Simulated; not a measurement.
**C2H2B: single-point calculation**

System: C2H2B, multiplicity 2, SMILES BC#[C].
Method: UKS r2SCAN-D4/def2-TZVPP.

The geometry is a minimum found at another level. The geometry comes from this level: PBE0-D4/def2-TZVP.

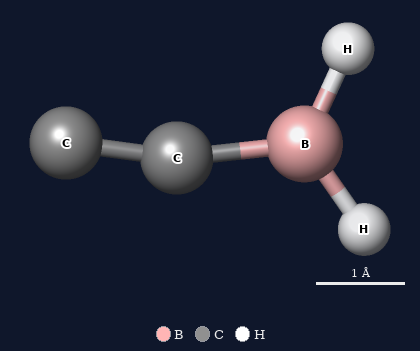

Figure 1. The structure (ball-and-stick view, seen on its broad side). Bond lengths as drawn: B–C 1.47 Å, B–H 1.19 to 1.20 Å and C–C 1.28 Å.

**Input**
```yaml
crystal:
  periodic: [false, false, false]
  atoms:
    - {symbol: B, position_ang: [-0.307740, 0.384375, -0.345642]}
    - {symbol: C, position_ang: [0.393602, -0.657683, 0.415976]}
    - {symbol: C, position_ang: [1.103067, -1.323465, 1.247609]}
    - {symbol: H, position_ang: [-0.977914, 0.063792, -1.283936]}
    - {symbol: H, position_ang: [-0.211024, 1.532981, -0.034007]}
basis:
  gaussian: {orbitals: def2-TZVPP}
magnetization: {spin_polarized: true, initial_magnetization: 1}
hamiltonian: {xc: r2scan, dispersion: d4}
```

Hardware: 2 threads of Arm Neoverse V1, 95 GiB of memory available, shared host.

Run as:
```bash
dft run in.yaml --threads 2 --pin off --events-out ev --progress --plain --max-ram 4352MiB
```

**What the program printed**
```
Functional definition: r2SCAN
  name "r2SCAN"
  cite "Furness, Kaplan, Ning, Perdew & Sun, J. Phys. Chem. Lett. 11, 8208 (2020) doi:10.1021/acs.jpclett.0c02405"
  cite "Furness, Kaplan, Ning, Perdew & Sun, J. Phys. Chem. Lett. 11, 9248 (2020) doi:10.1021/acs.jpclett.0c03077"
  parent r2scan
  parameter k0 = 0.174
  parameter k1 = 0.065
  parameter a1 = 4.9479
  exchange = r2scan_x(k0 = k0, k1 = k1, a1 = a1)
  correlation = r2scan_c
647 factors; their error is unknown
mean field evaluation 1: about -2771.0093 eV, gradient 3.3e1 eV
mean field evaluation 2: about -2752.4021 eV, gradient 6.3e1 eV
mean field evaluation 4: about -2776.0179 eV, gradient 7.4e0 eV
mean field evaluation 8: about -2776.4635 eV, gradient 7.6e-1 eV
mean field evaluation 16: about -2776.4658 eV, gradient 7.8e-3 eV
mean field evaluation 32: about -2776.2934 eV, gradient 8.7e-1 eV
mean field -2776.46580360 eV, -102.0332363261 hartree, gradient 2.5e-5 eV, S^2 0.771811; 5 other end points of the search recorded, 0 dependent functions left out
reference -2776.46581650 eV, -102.0332368003 hartree; 10, 9 occupied and 111, 112 virtual orbitals, 647 factors
Total energy: -2776.47985247 eV, -102.0337526126 hartree
```

**Key numbers**

| quantity | value |
| --- | --- |
| outcome | converged |
| total energy | −2776.4799 eV |
| mean-field energy | −2776.4658 eV |
| dispersion energy | −0.0140 eV |
| ⟨S²⟩ | 0.772 |
| SCF solution under orbital rotations | stable |
| wall time | 6.5 s (CPU time 12 s) |
| peak memory | 0.2 GiB |
